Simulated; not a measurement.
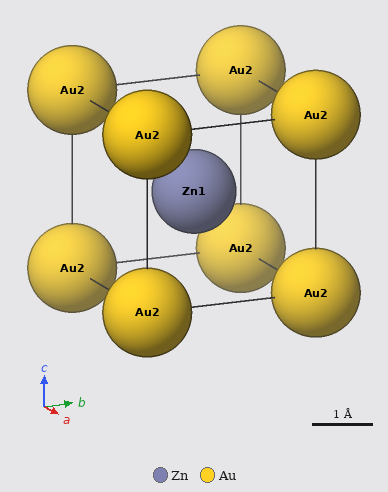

Fig. 1: The structure as given in the input (spheres-only view of the cell of the calculation, seen slightly off an axis; atoms are numbered from 1 in the order of the input). An atom can appear more than once, as a periodic image.

# ZnAu: single-point calculation

The run: single-point calculation of ZnAu (Pm-3m, 2 atoms in the cell). Method and program: DFT, r2SCAN, plane waves, PAW, no spin polarisation.

The structure derives from an entry of the Crystallography Open Database. Figures and captions count atoms from 1; the log counts them from 0 in places.

The input:
```yaml
crystal:
  lattice:
    - [3.1044677592, 0.0, 0.0]
    - [0.0, 3.1044677592, 0.0]
    - [0.0, 0.0, 3.1044677592]
  atoms:
    - { symbol: Zn, position: [0.5, 0.5, 0.5] }
    - { symbol: Au, position: [0.0, 0.0, 0.0] }
kpoints:
  mp_grid: { grid: [13, 13, 13] }
scf:
  occupations: { method: fermi_dirac, width: 0.05 }
  eigensolver: { kind: davidson }
hamiltonian:
  xc: r2scan
  pseudopotentials: { kind: paw }
output:
  forces: true
  stress: true
  eigenvalues: true
  efg: { contact_densities: true }
  write_density: true
  write_potential: true
  elf: true
  volumetric_format: npy
```

Run as:
```bash
dft run input.yaml --threads 1 --pin off --max-ram 2048MiB --backend cpu --events-out ev --progress --plain --runs-dir out
```

Output:
```
Au: output.efg is read without spin–orbit coupling, which moves field gradients at and beside such atoms by some per cent and up to a factor of two; PAW files take it under magnetization.noncollinear and magnetization.spin_orbit
Engine: dft, aarch64-unknown-linux-gnu
Pseudopotentials: kind: paw
Pseudopotential: Zn, paw, valence charge 12, recommended cutoff 500 eV (meta_gga), Zn.paw
Pseudopotential: Au, paw, valence charge 19, recommended cutoff 500 eV (meta_gga), Au.paw
Functional definition: r2SCAN
  parameter k0 = 0.174
  parameter k1 = 0.065
  parameter a1 = 4.9479
  exchange = r2scan_x(k0 = k0, k1 = k1, a1 = a1)
  correlation = r2scan_c
Crystal: 2 atoms, lattice volume = 29.920 Å³
Basis set: ecut = 500 eV, 751 PW (Γ), exchange–correlation on 96×96×96 points (64 copies of the dense FFT grid, shifted against one another)
Bands: 20, of which v1, the nominal top of the filled ones, is band 16 counted from 1 (15 counted from 0)
Symmetry: 48 space group operations
Space group: Pm-3m (ITA 221), of the structure as read, at distance tolerance 3.1e-5 Å
k-points: 84 of 2197
Non-local potential: Zn, projectors of the file, l = 0: 2, l = 1: 2, l = 2: 3, l = 3: 1
Non-local potential: Au, projectors of the file, l = 0: 3, l = 1: 2, l = 2: 2, l = 3: 1
PAW form: soft (Blöchl's): semilocal exchange-correlation on the pseudo side does not see the compensation charge
PAW frozen core: Zn, regenerated for the run's functional (the file was generated under x = pbe(κ = 0.804, μ = 0.2195149727645171), c = pbe(β = 0.06672455060314922))
PAW frozen core: Au, regenerated for the run's functional (the file was generated under x = pbe(κ = 0.804, μ = 0.2195149727645171), c = pbe(β = 0.06672455060314922))
PAW one-centre angular grid: Zn, 590 points (default); XC on 261 of its mesh's 2673 points in the sphere
PAW one-centre angular grid: Au, 590 points (default); XC on 160 Gauss nodes
Initial density: superposition of atomic densities (neutral atoms: chi_scale 0, normalization atom), corrected by the library's trained network
Initial wavefunctions: pseudopotential atomic-orbital guess
Functional: x = r2scan, c = r2scan; τ floored in thin density (d = 2e-4 eV/Å³)
SCF iter   1: F=—  HF=-16489.607939 eV  |F-HF|=—  |Δ(HF+E_count)|=         —  Δρ=1.90e-2  dr2=7.25e-2  dr2_τ=1.00e-2  ethr=1.77e-3  ⟨swp⟩=10.0  Hψ=7711  notcnv=0
preconditioner: auto → none  [metal: Δε(μ)=0.099 eV  Ē_g=13.876 eV  σ=0.050 eV  W_gap=0.43  n_scr=6 (ndim 8)  ℏωp=32.6 eV  f_vac=0.000  D(μ)=0.76/eV (n_scr^D=6)  sad-step TF]
SCF iter   2: F=—  HF=-16489.595279 eV  |F-HF|=—  |Δ(HF+E_count)|=   1.27e-2  Δρ=4.92e-3  dr2=8.30e-3  dr2_τ=9.90e-4  ethr=2.34e-4  ⟨swp⟩=3.7  Hψ=4307  notcnv=0  defer=9
SCF iter   3: F=—  HF=-16489.594903 eV  |F-HF|=—  |Δ(HF+E_count)|=   3.76e-4  Δρ=4.71e-3  dr2=4.45e-3  dr2_τ=6.75e-4  ethr=2.68e-5  ⟨swp⟩=3.1  Hψ=4362  notcnv=0  defer=2
iter 4 solved again at ethr=1.20e-6 eV; its pass at ethr=1.44e-5 eV (dr2=3.73e-4 eV) is discarded
SCF iter   4: F=—  HF=-16489.593991 eV  |F-HF|=—  |Δ(HF+E_count)|=   9.13e-4  Δρ=1.09e-3  dr2=3.68e-4  dr2_τ=4.33e-5  ethr=1.20e-6  ⟨swp⟩=3.0  Hψ=6997  notcnv=0  defer=1
SCF iter   5: F=—  HF=-16489.593897 eV  |F-HF|=—  |Δ(HF+E_count)|=   9.42e-5  Δρ=2.52e-4  dr2=1.15e-5  dr2_τ=1.03e-6  ethr=1.19e-6  ⟨swp⟩=3.0  Hψ=3487  notcnv=0  defer=1
SCF iter   6: F=—  HF=-16489.593903 eV  |F-HF|=—  |Δ(HF+E_count)|=   6.54e-6  Δρ=4.80e-5  dr2=3.61e-7  dr2_τ=7.30e-8  ethr=3.72e-8  ⟨swp⟩=3.3  Hψ=4050  notcnv=0  defer=1
SCF iter   7: F=-16489.593904 eV  HF=-16489.593904 eV  |F-HF|=4.33e-10  |Δ(HF+E_count)|=   5.00e-7  Δρ=9.25e-6  dr2=1.93e-8  dr2_τ=5.27e-10  ethr=1.16e-9  ⟨swp⟩=3.0  Hψ=4081  notcnv=0  defer=1
SCF 1 converged in 7 iterations: F = -16489.593904 eV  dr2 = 1.93e-8
  Residual-converged pass: ⟨swp⟩=5.6  Hψ=7210  notcnv=0  max |occ|·‖R‖ = 9.7e-9 eV (tolerance 1.0e-8 eV)  dr2=1.91e-8  dr2_τ=5.49e-10  dr2_onsite=2.29e-9  max |Δocc| = 2.9e-9
  greatest PAW one-centre occupation: 1.003 electrons in one spin orbital (limit 2), on the Au atom at site 1 (counted from 0), in its partial waves of l = 0
```

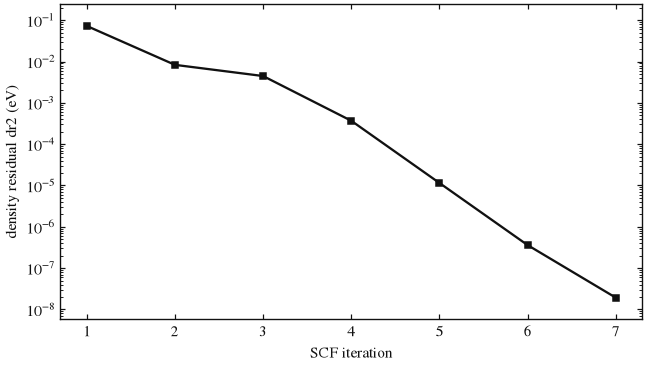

Fig. 2: Convergence of the self-consistent field: density residual dr2 against the SCF iteration. The residual falls at every step.

```
SCF converged after 7 iterations
Free energy (F): -16489.593904 eV
Harris-Foulkes:  -16489.593904 eV  (|F-HF|=4.33e-10)
Internal energy: -16489.587891 eV  (E = F + TS)
E sigma→0 (E₀):  -16489.590898 eV
Entropy (-TS):   -0.006012 eV (-3.006 meV/atom)
Fermi energy:    17.964646 eV
--- Per-component energies (eV) ---
  E_band       = -167.541220
  E_kinetic    = 737.433570
  E_local      = -3172.525978  (includes V_loc(G=0)·N_el)
  E_nonlocal   = 690.716617
  E_hartree    = 1349.304784
  E_xc         = -343.750896
  E_vxc        = -363.422999  (∫ρ·V_xc dr)
  E_paw        = -11579.318665  (= ΣΔE_a)
  E_vpaw       = -782.723104  (= ΣTr[D̂ρ^β])
  E_aug_tail   = 0.000517  (compensation charges beyond the density's cutoff)
  E_vtau       = 24.379069  (kinetic-family band-sum trace: ∫τ·v_τ [+ j·A + Jᵃ·Aᵃ] dr)
  E_ewald      = -4171.088898
  E_core_change = -0.358942  (= ΣΔE_core)
  E_smearing   = -0.006012  (= −TS)
  E_closure    = 0.000000  (closes the sum)
  Σ components = -16489.593904   (vs F -16489.593904, Δ=0.00e0)
--- Forces (eV/Å), atoms counted from 1 ---
  atom   1  Zn     0.00000000     0.00000000     0.00000000
  atom   2  Au     0.00000000    -0.00000000    -0.00000000
  max |Σ_I F_I| component: 7.76e-30 eV/Å
--- Stress (GPa, compression-positive) ---
        6.440111       0.000000       0.000000
       -0.000000       6.440111       0.000000
        0.000000       0.000000       6.440111
  P = ⅓ Tr σ = 6.4401 GPa (64.401 kbar)
--- PAW observables at the nuclei: V_zz in 10²¹ V/m², potentials from the cell's mean, atoms counted from 1 ---
  atom   1  Zn V_zz =    -0.000000   η = 0.0000   by run symmetry: forbidden
            electrostatic potential = -3955.245593 V   contact ρ = 166451.922569 e/Å³
  atom   2  Au V_zz =    +0.000000   η = 0.0000   by run symmetry: forbidden
            electrostatic potential = -16459.516620 V   contact ρ = 13072966.147305 e/Å³
--- Band table (eV; the first three rows and the last of 84) ---
  k-point 0: bands = ["-90.7049", "-41.5333", "-41.5333", "-41.5333", "6.4423", "9.1520", "9.1520", "9.9745", "9.9745", "9.9745", "11.9530", "11.9530", "13.7937", "13.7937", "13.7937", "23.1988", "23.1988", "23.1988", "27.8977", "30.6683"]
  k-point 1: bands = ["-90.7048", "-41.5364", "-41.5331", "-41.5331", "6.5561", "9.1795", "9.1886", "9.9736", "9.9736", "9.9848", "11.9320", "11.9832", "13.7036", "13.7036", "13.7832", "22.3504", "23.4155", "23.4155", "28.3943", "30.5345"]
  k-point 2: bands = ["-90.7046", "-41.5449", "-41.5324", "-41.5324", "6.8911", "9.2584", "9.2894", "9.9716", "9.9716", "10.0137", "11.8712", "12.0683", "13.4659", "13.4659", "13.7540", "20.6736", "24.0327", "24.0327", "28.9154", "30.1793"]
  k-point 83: bands = ["-90.7008", "-41.5765", "-41.5765", "-41.5765", "9.6472", "9.6827", "9.6827", "10.3019", "10.3019", "10.7992", "10.8805", "10.8805", "14.4076", "14.4076", "19.7949", "20.3676", "21.7035", "21.7035", "22.7106", "24.5107"]
```

File v_z.tsv:
```
# z_ang	v_es[eV]	v_tot[eV]
# format = dft-planar-average/11
# xc	r2scan
# density_cutoff_ev	2000
# datasets	Zn=:simpson_from_first_knot:soft:shift=0	Au=:simpson_from_first_knot:soft:shift=0
# lattice	3.104467759	0.000000000	0.000000000
# lattice	0.000000000	3.104467759	0.000000000
# lattice	0.000000000	0.000000000	3.104467759
# sites	2
# site	30	1.552233880	1.552233880	1.552233880
# site	79	0.000000000	0.000000000	0.000000000
0.000000	5.105228e0	-1.045885e1
0.129353	5.315317e0	-1.014054e1
0.258706	5.968105e0	-9.049520e0
0.388058	7.091981e0	-7.454494e0
0.517411	8.669797e0	-5.198142e0
0.646764	1.028863e1	-2.860094e0
0.776117	1.140663e1	-1.071523e0
0.905470	1.179391e1	-3.606931e-1
1.034823	1.144553e1	-6.642463e-1
1.164175	1.067385e1	-1.694995e0
1.293528	9.884399e0	-2.721543e0
1.422881	9.322835e0	-3.433220e0
1.552234	9.123383e0	-4.014785e0
1.681587	9.322835e0	-3.433220e0
1.810940	9.884399e0	-2.721543e0
1.940292	1.067385e1	-1.694995e0
2.069645	1.144553e1	-6.642463e-1
2.198998	1.179391e1	-3.606931e-1
2.328351	1.140663e1	-1.071523e0
2.457704	1.028863e1	-2.860094e0
2.587056	8.669797e0	-5.198142e0
2.716409	7.091981e0	-7.454494e0
2.845762	5.968105e0	-9.049520e0
2.975115	5.315317e0	-1.014054e1
```

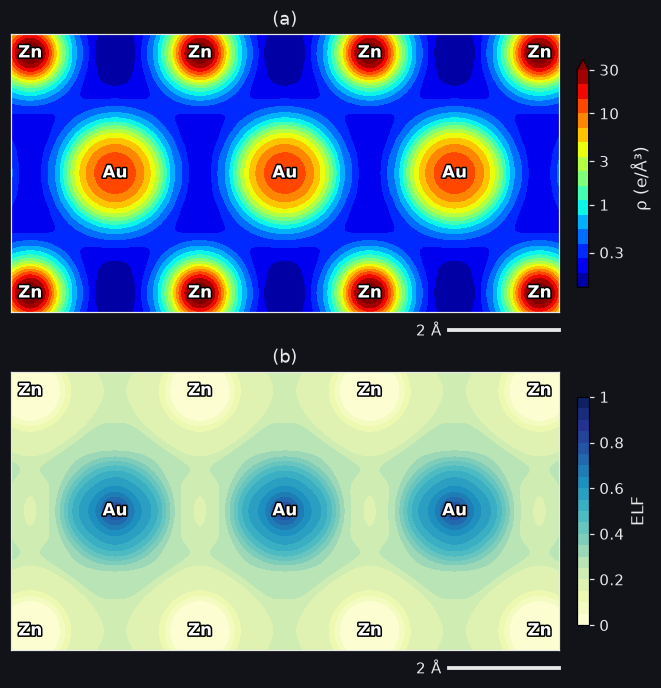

Fig. 3: (a) valence pseudo-density; (b) electron localisation function on the (11̄0) plane of the conventional cell. Atoms in the plane: Zn and Au. Zn–Au (2.69 Å): ρ is about 0.31 e/Å³ halfway; the ELF is about 0.30 at the midpoint (no localised pair between them). Away from the nuclei the density in this plane falls to 0.13 e/Å³ at its lowest. The strong features right at Au lie inside the PAW spheres (semicore, d or f shells) and say nothing about bonding. Core electrons are frozen (PAW), so the fields are smoothed inside the atomic spheres.

Key numbers:

| quantity | value |
| --- | --- |
| outcome | converged |
| space group (tolerance 0.01 Å) | Pm-3m (221) |
| electrons treated | 31 |
| free energy | −16489.5939 eV |
| Fermi energy | 17.965 eV |
| pressure | 6.44 GPa |
| largest force (length of the vector) | under 0.001 eV/Å |
| hardware | 1 thread of Arm Neoverse V1, 24 GiB of memory available, shared host |
| wall time | 13 s |
| peak memory | 0.43 GiB |

Notes:

Settings chosen away from the usual ones: scf.eigensolver.kind = "davidson". The program warns: the field gradients leave out spin–orbit coupling. Spin–orbit coupling is left out, which matters for Au. The cell is under a pressure of 6.4 GPa at this level, so it is not at its equilibrium volume.
